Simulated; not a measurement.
# Si2H4 (singlet): correlated methods under varied settings

What do other methods and options give for Si2H4 (singlet) at this geometry, and how long do they take?

The runs use an electronic-structure code, Gaussian basis; the settings change from run to run.

26 further runs of the same task are left out: 10 that didn't finish, 16 set aside as unsound or not needed.

## Step 1: What is computed

The geometry is a PBE0/def2-TZVP stationary point (not a proven minimum) of the parent state, kept for this charge and spin.

6 atoms, charge 0, spin multiplicity 1.

Atoms are counted from 1 here; the program's logs count them from 0.

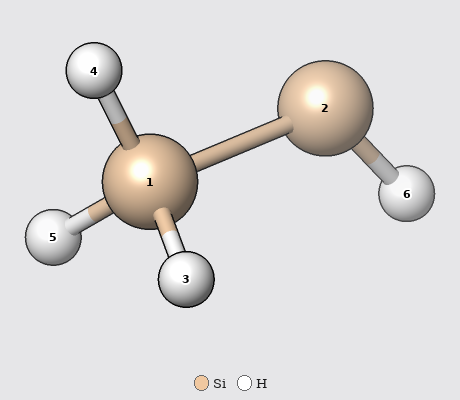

The structure; silicon light orange, hydrogen white; atoms are numbered from 1 in the order of the file.

Coordinates:

```xyz
6

Si    0.0000   -0.0423    1.1069
Si    0.0000    0.0877   -1.2063
H     1.2091   -0.7474    1.6139
H     0.0000    1.3526    1.6175
H    -1.2091   -0.7474    1.6139
H     0.0000   -1.1242   -2.0764
```

## Step 2: CCSD(T) on RHF/cc-pVDZ

in.yaml

```yaml
crystal:
  periodic: [false, false, false]
  atoms:
    - {symbol: Si, position_ang: [0.000000, -0.042283, 1.106932]}
    - {symbol: Si, position_ang: [0.000000, 0.087730, -1.206301]}
    - {symbol: H, position_ang: [1.209065, -0.747364, 1.613865]}
    - {symbol: H, position_ang: [0.000001, 1.352573, 1.617487]}
    - {symbol: H, position_ang: [-1.209066, -0.747363, 1.613865]}
    - {symbol: H, position_ang: [-0.000001, -1.124200, -2.076363]}
basis:
  gaussian: {orbitals: cc-pVDZ}
magnetization: {spin_polarized: false}
correlation: {method: ccsd_t, electrons: outside_noble_gas}
accuracy: high
output: {forces: true}
```

Command:

```bash
$ dft run in.yaml --threads 1 --pin off --events-out ev --progress --plain --max-ram 2393MiB
```

The program printed, cut to the lines that bear on the results:

```text
Functional definition: HF
  name "HF"
  cite "Fock, Z. Phys. 61, 126 (1930) doi:10.1007/BF01340294"
  parent pbe
[...]
1271 factors; integrals over basis functions are off by at most 3.6e-9 eV
[...]
mean field -15785.23436274 eV, -580.0966632145 hartree, gradient 2.4e-8 eV, S^2 0.000000; 1 other end points of the search recorded, 0 dependent functions left out; unrestricted orbitals would lower it
determinant -15785.23436274 eV, -580.0966632145 hartree, with singles and doubles -15791.63568185 eV, -580.3319073528 hartree
determinant -15782.48424702 eV, -579.9955983260 hartree, with singles and doubles -15788.78951567 eV, -580.2273126751 hartree
10 core orbitals not correlated: weight in the atoms' cores, before any rotation towards them, 1.000 or more for the frozen orbitals, at most 0.000 for the correlated occupied ones
reference -15785.23436274 eV, -580.0966632145 hartree; 6, 6 occupied and 40, 40 virtual orbitals, 1271 factors
second order -5.06401301 eV of doubles, -0.00000000 eV of singles
cycle   1  -6.40188525 eV  change   -5.7e-4 eV  update   1.4e-3
[...]
cycle  21  -6.40246999 eV  change  -2.2e-10 eV  update   1.0e-9
perturbative correction -0.16784561 eV, -0.0061682124 hartree
[...]
Total energy: -15791.80467834 eV, -580.3381178593 hartree
Atom 0 at     0.000000    -0.042283     1.106932 Å, force    -0.000001    -0.926226     0.618690 eV/Å
Atom 1 at     0.000000     0.087730    -1.206301 Å, force     0.000001     1.925983    -1.506986 eV/Å
Atom 2 at     1.209065    -0.747364     1.613865 Å, force     0.154980    -0.031997     0.186827 eV/Å
Atom 3 at     0.000001     1.352573     1.617487 Å, force     0.000000     0.110373    -0.034317 eV/Å
Atom 4 at    -1.209066    -0.747363     1.613865 Å, force    -0.154980    -0.031997     0.186828 eV/Å
Atom 5 at    -0.000001    -1.124200    -2.076363 Å, force    -0.000001    -1.046135     0.548958 eV/Å
Dipole moment:    -0.000000    -0.151547     0.071264 e Å
```

Run time: 7 s. Hardware: 1 thread of Arm Neoverse V1, shared host.

From the report: correlation -6.5703 eV; T1 0.015; largest double amplitude 0.13.

## Step 3: BCCD(T)/STO-3G

Edit in.yaml of step 2 so:

```diff
@@ -10,6 +10,5 @@
 basis:
-  gaussian: {orbitals: cc-pVDZ}
-magnetization: {spin_polarized: false}
-correlation: {method: ccsd_t, electrons: outside_noble_gas}
-accuracy: high
-output: {forces: true}
+  gaussian: {orbitals: STO-3G}
+magnetization: {spin_polarized: true, initial_magnetization: 0}
+hamiltonian: {xc: {name: PBE0}}
+correlation: {method: bccd_t, electrons: valence}
```

The command is unchanged.

The program printed, cut to the lines that bear on the results:

```text
Functional definition: PBE0
  name "PBE0"
  cite "Adamo & Barone, J. Chem. Phys. 110, 6158 (1999) doi:10.1063/1.478522"
  cite "Perdew, Burke & Ernzerhof, Phys. Rev. Lett. 77, 3865 (1996) doi:10.1103/PhysRevLett.77.3865"
  parent pbe
[...]
238 factors; integrals over basis functions are off by at most 3.7e-5 eV
[...]
mean field -15627.71813000 eV, -574.3080484297 hartree, gradient 8.9e-7 eV, S^2 0.484598; 2 other end points of the search recorded, 0 dependent functions left out
10 core orbitals not correlated: weight in the atoms' cores, before any rotation towards them, 0.999 or more for the frozen orbitals, at most 0.000 for the correlated occupied ones
reference -15603.57171509 eV, -573.4206840487 hartree; 6, 6 occupied and 6, 6 virtual orbitals, 238 factors
second order -1.78438140 eV of doubles, -0.10414644 eV of singles
cycle   1  -2.41176556 eV  change   -5.3e-1 eV  update   6.4e-2
[...]
cycle  20  -2.74938732 eV  change    1.2e-5 eV  update   1.8e-6
perturbative correction -0.02123974 eV, -0.0007805462 hartree
Total energy: -15606.34234215 eV, -573.5225027152 hartree
```

It took 2.4 s on 1 thread of Arm Neoverse V1, shared host.

From the report: ⟨S²⟩ of the determinant 0.485 (pure singlet: 0.00); correlation -2.7706 eV; largest double amplitude 0.13.

## Step 4: CCSD(T) on UHF/6-31G*

Edit in.yaml of step 3 so:

```diff
@@ -10,5 +10,5 @@
 basis:
-  gaussian: {orbitals: STO-3G}
+  gaussian: {orbitals: "6-31G*"}
 magnetization: {spin_polarized: true, initial_magnetization: 0}
-hamiltonian: {xc: {name: PBE0}}
-correlation: {method: bccd_t, electrons: valence}
+correlation: {method: ccsd_t, electrons: outside_noble_gas}
+output: {forces: true}
```

The command is unchanged.

The program printed, cut to the lines that bear on the results:

```text
Functional definition: HF
  name "HF"
  cite "Fock, Z. Phys. 61, 126 (1930) doi:10.1007/BF01340294"
  parent pbe
[...]
458 factors; integrals over basis functions are off by at most 1.1e-3 eV
[...]
mean field -15784.69837497 eV, -580.0769660274 hartree, gradient 2.3e-6 eV, S^2 0.769380; 11 other end points of the search recorded, 0 dependent functions left out
determinant -15784.69837497 eV, -580.0769660274 hartree, with singles and doubles -15789.44119564 eV, -580.2512614723 hartree
determinant -15784.21395984 eV, -580.0591640996 hartree, with singles and doubles -15789.09682936 eV, -580.2386062449 hartree
determinant -15784.69837497 eV, -580.0769660274 hartree, with singles and doubles -15789.44482402 eV, -580.2513948127 hartree
determinant -15784.21395984 eV, -580.0591640996 hartree, with singles and doubles -15789.11879557 eV, -580.2394134881 hartree
[...]
second order -3.66118001 eV of doubles, -0.00000000 eV of singles
cycle   1  -4.74644558 eV  change    3.5e-6 eV  update   2.4e-6
[...]
cycle   4  -4.74644453 eV  change   -2.5e-7 eV  update   2.0e-7
perturbative correction -0.12682769 eV, -0.0046608315 hartree
[...]
Total energy: -15789.57164719 eV, -580.2560554780 hartree
Atom 0 at     0.000000    -0.042283     1.106932 Å, force    -0.000000    -0.600373     0.197651 eV/Å
Atom 1 at     0.000000     0.087730    -1.206301 Å, force     0.000001     1.351565    -0.822521 eV/Å
Atom 2 at     1.209065    -0.747364     1.613865 Å, force     0.138306    -0.047398     0.140691 eV/Å
Atom 3 at     0.000001     1.352573     1.617487 Å, force     0.000000     0.109996    -0.000714 eV/Å
Atom 4 at    -1.209066    -0.747363     1.613865 Å, force    -0.138306    -0.047398     0.140691 eV/Å
Atom 5 at    -0.000001    -1.124200    -2.076363 Å, force    -0.000000    -0.766392     0.344202 eV/Å
Dipole moment:    -0.000000    -0.154732     0.090212 e Å
```

Run time: 8 s. Hardware: 1 thread of Arm Neoverse V1, shared host.

From the report: ⟨S²⟩ of the determinant 0.769 (pure singlet: 0.00); correlation -4.8733 eV; T1 0.032; largest double amplitude 0.04. The determinant is far from a pure spin state, so its energy mixes those of several spin states (harmless only where they are near-degenerate, as at dissociation).

## Step 5: HF/6-31G*

Edit in.yaml of step 4 so:

```diff
@@ -11,4 +11,5 @@
   gaussian: {orbitals: "6-31G*"}
-magnetization: {spin_polarized: true, initial_magnetization: 0}
-correlation: {method: ccsd_t, electrons: outside_noble_gas}
-output: {forces: true}
+magnetization: {spin_polarized: false}
+hamiltonian: {xc: hf}
+accuracy: high
+output: {forces: true, orbitals: {seedname: orbitals}}
```

Same command.

The program printed, cut to the lines that bear on the results:

```text
Functional definition: HF
  name "HF"
  cite "Fock, Z. Phys. 61, 126 (1930) doi:10.1007/BF01340294"
  parent pbe
[...]
959 factors; integrals over basis functions are off by at most 3.6e-9 eV
[...]
mean field -15784.27990806 eV, -580.0615876521 hartree, gradient 6.3e-8 eV, S^2 0.000000; 0 other end points of the search recorded, 0 dependent functions left out
[...]
reference -15784.27990806 eV, -580.0615876521 hartree; 16, 16 occupied and 30, 30 virtual orbitals, 959 factors
Total energy: -15784.27990806 eV, -580.0615876521 hartree
Atom 0 at     0.000000    -0.042283     1.106932 Å, force    -0.000001    -0.989697     0.835184 eV/Å
Atom 1 at     0.000000     0.087730    -1.206301 Å, force     0.000001     1.724206    -1.659530 eV/Å
Atom 2 at     1.209065    -0.747364     1.613865 Å, force    -0.106222     0.135336     0.066956 eV/Å
Atom 3 at     0.000001     1.352573     1.617487 Å, force    -0.000000    -0.217224    -0.160171 eV/Å
Atom 4 at    -1.209066    -0.747363     1.613865 Å, force     0.106222     0.135336     0.066956 eV/Å
Atom 5 at    -0.000001    -1.124200    -2.076363 Å, force    -0.000000    -0.787958     0.850605 eV/Å
Dipole moment:    -0.000000    -0.260307     0.129414 e Å
```

Run time: 1.2 s. Hardware: 1 thread of Arm Neoverse V1, shared host.

## Step 6: CCSDT on RHF/STO-3G

Edit in.yaml of step 5 so:

```diff
@@ -10,6 +10,5 @@
 basis:
-  gaussian: {orbitals: "6-31G*"}
+  gaussian: {orbitals: STO-3G}
 magnetization: {spin_polarized: false}
-hamiltonian: {xc: hf}
-accuracy: high
-output: {forces: true, orbitals: {seedname: orbitals}}
+correlation: {method: ccsdt, electrons: all, diis_vectors: 4}
+scf: {lower_state_search: off}
```

Same command.

The program printed, cut to the lines that bear on the results:

```text
Functional definition: HF
  name "HF"
  cite "Fock, Z. Phys. 61, 126 (1930) doi:10.1007/BF01340294"
  parent pbe
[...]
376 factors; integrals over basis functions are off by at most 2.8e-8 eV
[...]
mean field -15603.52638854 eV, -573.4190183290 hartree, gradient 2.4e-6 eV, S^2 0.000000; 0 other end points of the search recorded, 0 dependent functions left out
reference -15603.52638854 eV, -573.4190183290 hartree; 16, 16 occupied and 6, 6 virtual orbitals, 376 factors
second order -2.05629193 eV of doubles, -0.00000000 eV of singles
cycle   1  -2.64679077 eV  change   -5.9e-1 eV  update   7.5e-2
[...]
cycle  16  -3.07548102 eV  change   -9.1e-7 eV  update   1.2e-6
Total energy: -15606.60186956 eV, -573.5320401717 hartree
Checks for a lower state left out: stability, starts, cluster_reference, orbital_swaps, neighbouring_geometries, increment
```

It took 3 s on 1 thread of Arm Neoverse V1, shared host.

From the report: correlation -3.0755 eV; T1 0.005; largest double amplitude 0.14.

## Step 7: CCSDTQ on RHF/STO-3G

Edit in.yaml of step 6 so:

```diff
@@ -12,3 +12,3 @@
 magnetization: {spin_polarized: false}
-correlation: {method: ccsdt, electrons: all, diis_vectors: 4}
-scf: {lower_state_search: off}
+hamiltonian: {pseudopotentials: {relativity: scalar}}
+correlation: {method: ccsdtq, electrons: valence}
```

The command is unchanged.

The program printed, cut to the lines that bear on the results:

```text
Functional definition: HF
  name "HF"
  cite "Fock, Z. Phys. 61, 126 (1930) doi:10.1007/BF01340294"
  parent pbe
[...]
376 factors; integrals over basis functions are off by at most 2.6e-8 eV
[...]
mean field -15628.76195205 eV, -574.3464081826 hartree, gradient 2.4e-6 eV, S^2 0.000000; 1 other end points of the search recorded, 0 dependent functions left out; unrestricted orbitals would lower it
10 core orbitals not correlated: weight in the atoms' cores, before any rotation towards them, 1.000 or more for the frozen orbitals, at most 0.000 for the correlated occupied ones
reference -15628.76195205 eV, -574.3464081826 hartree; 6, 6 occupied and 6, 6 virtual orbitals, 376 factors
second order -1.89010160 eV of doubles, -0.00000000 eV of singles
cycle   1  -2.49740801 eV  change   -6.1e-1 eV  update   7.5e-2
[...]
cycle  15  -2.92490912 eV  change    2.7e-7 eV  update   1.2e-6
Total energy: -15631.68686117 eV, -574.4538966101 hartree
Relativity: scalar
```

Wall time 3.5 s (1 thread of Arm Neoverse V1, shared host).

From the report: correlation -2.9249 eV; T1 0.008; largest double amplitude 0.14.

## Step 8: BCCD(T) on RHF/cc-pVDZ

Edit in.yaml of step 7 so:

```diff
@@ -10,5 +10,5 @@
 basis:
-  gaussian: {orbitals: STO-3G}
+  gaussian: {orbitals: cc-pVDZ}
 magnetization: {spin_polarized: false}
-hamiltonian: {pseudopotentials: {relativity: scalar}}
-correlation: {method: ccsdtq, electrons: valence}
+correlation: {method: bccd_t, electrons: outside_noble_gas, diis_vectors: 4}
+scf: {lower_state_search: off}
```

Launched as before.

The program printed, cut to the lines that bear on the results:

```text
Functional definition: HF
  name "HF"
  cite "Fock, Z. Phys. 61, 126 (1930) doi:10.1007/BF01340294"
  parent pbe
[...]
539 factors; integrals over basis functions are off by at most 1.1e-3 eV
[...]
mean field -15785.23431834 eV, -580.0966615828 hartree, gradient 2.3e-6 eV, S^2 0.000000; 0 other end points of the search recorded, 0 dependent functions left out
10 core orbitals not correlated: weight in the atoms' cores, before any rotation towards them, 1.000 or more for the frozen orbitals, at most 0.000 for the correlated occupied ones
reference -15785.23431834 eV, -580.0966615828 hartree; 6, 6 occupied and 40, 40 virtual orbitals, 539 factors
second order -5.06395713 eV of doubles, -0.00000000 eV of singles
cycle   1  -6.01517942 eV  change   -9.5e-1 eV  update   8.2e-2
[...]
cycle  12  -6.39561991 eV  change    6.8e-6 eV  update   9.8e-6
perturbative correction -0.17520765 eV, -0.0064387622 hartree
Total energy: -15791.80514590 eV, -580.3381350418 hartree
Checks for a lower state left out: stability, starts, cluster_reference, orbital_swaps, neighbouring_geometries, increment
```

Wall time 0.81 s (1 thread of Arm Neoverse V1, shared host).

From the report: correlation -6.5708 eV; largest double amplitude 0.13.

## Step 9: MP2 on RHF/cc-pVDZ

Edit in.yaml of step 8 so:

```diff
@@ -12,3 +12,4 @@
 magnetization: {spin_polarized: false}
-correlation: {method: bccd_t, electrons: outside_noble_gas, diis_vectors: 4}
-scf: {lower_state_search: off}
+correlation: {method: mp2, electrons: valence}
+scf: {lower_state_search: full}
+output: {forces: true}
```

Same command.

The program printed, cut to the lines that bear on the results:

```text
Functional definition: HF
  name "HF"
  cite "Fock, Z. Phys. 61, 126 (1930) doi:10.1007/BF01340294"
  parent pbe
[...]
539 factors; integrals over basis functions are off by at most 1.1e-3 eV
[...]
mean field -15785.23431834 eV, -580.0966615828 hartree, gradient 2.3e-6 eV, S^2 0.000000; 0 other end points of the search recorded, 0 dependent functions left out; unrestricted orbitals would lower it
[...]
10 core orbitals not correlated: weight in the atoms' cores, before any rotation towards them, 1.000 or more for the frozen orbitals, at most 0.000 for the correlated occupied ones
reference -15785.23431834 eV, -580.0966615828 hartree; 6, 6 occupied and 40, 40 virtual orbitals, 539 factors
second order -5.06395713 eV of doubles, -0.00000000 eV of singles
[...]
Total energy: -15790.29827546 eV, -580.2827585747 hartree
Atom 0 at     0.000000    -0.042283     1.106932 Å, force    -0.000001    -0.962695     0.658516 eV/Å
Atom 1 at     0.000000     0.087730    -1.206301 Å, force     0.000001     1.888198    -1.537651 eV/Å
Atom 2 at     1.209065    -0.747364     1.613865 Å, force     0.098424     0.007271     0.153589 eV/Å
Atom 3 at     0.000001     1.352573     1.617487 Å, force     0.000000     0.039047    -0.076100 eV/Å
Atom 4 at    -1.209066    -0.747363     1.613865 Å, force    -0.098424     0.007272     0.153589 eV/Å
Atom 5 at    -0.000001    -1.124200    -2.076363 Å, force    -0.000001    -0.979093     0.648058 eV/Å
Dipole moment:    -0.000000    -0.173299     0.081772 e Å
```

Run time: 0.84 s. Hardware: 1 thread of Arm Neoverse V1, shared host.

## Step 10: MP2 on RHF/cc-pVDZ

Edit in.yaml of step 9 so:

```diff
@@ -12,3 +12,3 @@
 magnetization: {spin_polarized: false}
-correlation: {method: mp2, electrons: valence}
+correlation: {method: mp2, electrons: outside_noble_gas}
 scf: {lower_state_search: full}
```

Launched as before.

The program printed, cut to the lines that bear on the results:

```text
Functional definition: HF
  name "HF"
  cite "Fock, Z. Phys. 61, 126 (1930) doi:10.1007/BF01340294"
  parent pbe
[...]
539 factors; integrals over basis functions are off by at most 1.1e-3 eV
[...]
mean field -15785.23431834 eV, -580.0966615828 hartree, gradient 2.3e-6 eV, S^2 0.000000; 0 other end points of the search recorded, 0 dependent functions left out; unrestricted orbitals would lower it
[...]
10 core orbitals not correlated: weight in the atoms' cores, before any rotation towards them, 1.000 or more for the frozen orbitals, at most 0.000 for the correlated occupied ones
reference -15785.23431834 eV, -580.0966615828 hartree; 6, 6 occupied and 40, 40 virtual orbitals, 539 factors
second order -5.06395713 eV of doubles, -0.00000000 eV of singles
[...]
Total energy: -15790.29827546 eV, -580.2827585747 hartree
Atom 0 at     0.000000    -0.042283     1.106932 Å, force    -0.000001    -0.962695     0.658516 eV/Å
Atom 1 at     0.000000     0.087730    -1.206301 Å, force     0.000001     1.888198    -1.537651 eV/Å
Atom 2 at     1.209065    -0.747364     1.613865 Å, force     0.098424     0.007271     0.153589 eV/Å
Atom 3 at     0.000001     1.352573     1.617487 Å, force     0.000000     0.039047    -0.076100 eV/Å
Atom 4 at    -1.209066    -0.747363     1.613865 Å, force    -0.098424     0.007272     0.153589 eV/Å
Atom 5 at    -0.000001    -1.124200    -2.076363 Å, force    -0.000001    -0.979093     0.648058 eV/Å
Dipole moment:    -0.000000    -0.173299     0.081772 e Å
```

Run time: 0.81 s. Hardware: 1 thread of Arm Neoverse V1, shared host.

## Step 11: The runs in one table

Where basis and cores are those of an earlier RCCSDT(Q)/cc-pVDZ run (-15791.8517 eV), and the state is the same kind, the miss against it is given.

| level | correlated | functions | energy (eV) | from RCCSDT(Q) (meV) | time |
| --- | --- | --- | --- | --- | --- |
| CCSD(T) on RHF/cc-pVDZ | outside noble gas | 56 | -15791.8047 | 47.0 | 7 s |
| BCCD(T)/STO-3G (on PBE0 orbitals) | valence | 22 | -15606.3423 |  | 2.4 s |
| CCSD(T) on UHF/6-31G* | outside noble gas | 46 | -15789.5716 |  | 8 s |
| HF/6-31G* |  | 46 | -15784.2799 |  | 1.2 s |
| CCSDT on RHF/STO-3G | all | 22 | -15606.6019 |  | 3 s |
| CCSDTQ on RHF/STO-3G (relativity set) | valence | 22 | -15631.6869 |  | 3.5 s |
| BCCD(T) on RHF/cc-pVDZ | outside noble gas | 56 | -15791.8051 | 46.6 | 0.81 s |
| MP2 on RHF/cc-pVDZ | valence | 56 | -15790.2983 | 1553.4 | 0.84 s |
| MP2 on RHF/cc-pVDZ | outside noble gas | 56 | -15790.2983 | 1553.4 | 0.81 s |

## Step 12: Results

| quantity | value |
| --- | --- |
| runs | 9 |
| quickest | BCCD(T) on RHF/cc-pVDZ, 0.81 s |
| slowest | CCSD(T) on UHF/6-31G*, 8 s |

In words: Total energies in different bases, with other cores or another treatment of relativity can't be set against each other. CCSD(T) on UHF/6-31G* took 10 times as long as BCCD(T) on RHF/cc-pVDZ; the jobs differ in more than the method. Among the correlated runs with a miss given, it spans +47 to +1553 meV.
